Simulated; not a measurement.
# How the atoms sit in Nb

Nb in the cubic space group Im3̄m, with a = 3.272 Å. This is the relaxed structure, by PBEsol.

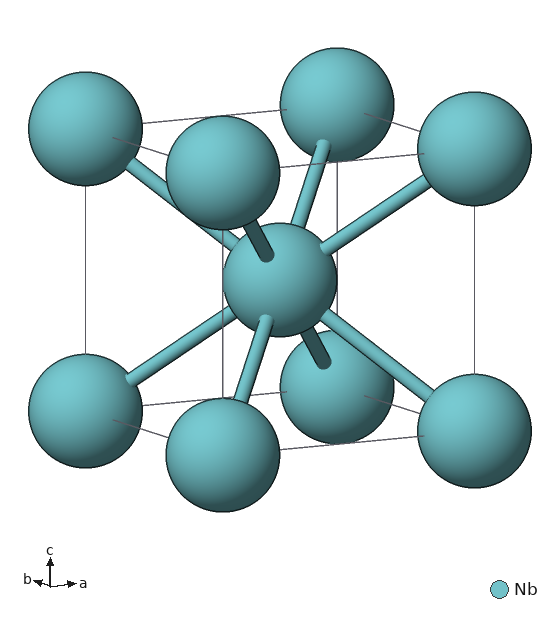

The picture shows more atoms than one cell owns: a corner is shared by eight cells, an edge by four and a face by two. That gives:

```
element        place  drawn  share of each  atoms
     Nb  at a corner      8            1/8      1
     Nb       inside      1              1      1
```

So the cell holds 2 Nb.

Its volume is 35.04 Å³ and the atoms in it weigh 185.81 u, so the density is 185.81 × 1.6605 / 35.04 = 8.81 g/cm³.

The run (cell relaxation, PBEsol, Nb, 1 atom, k-mesh 22×22×22, cutoff 420 eV) took 5.5 s on 4 threads of Arm Neoverse V1, shared host.
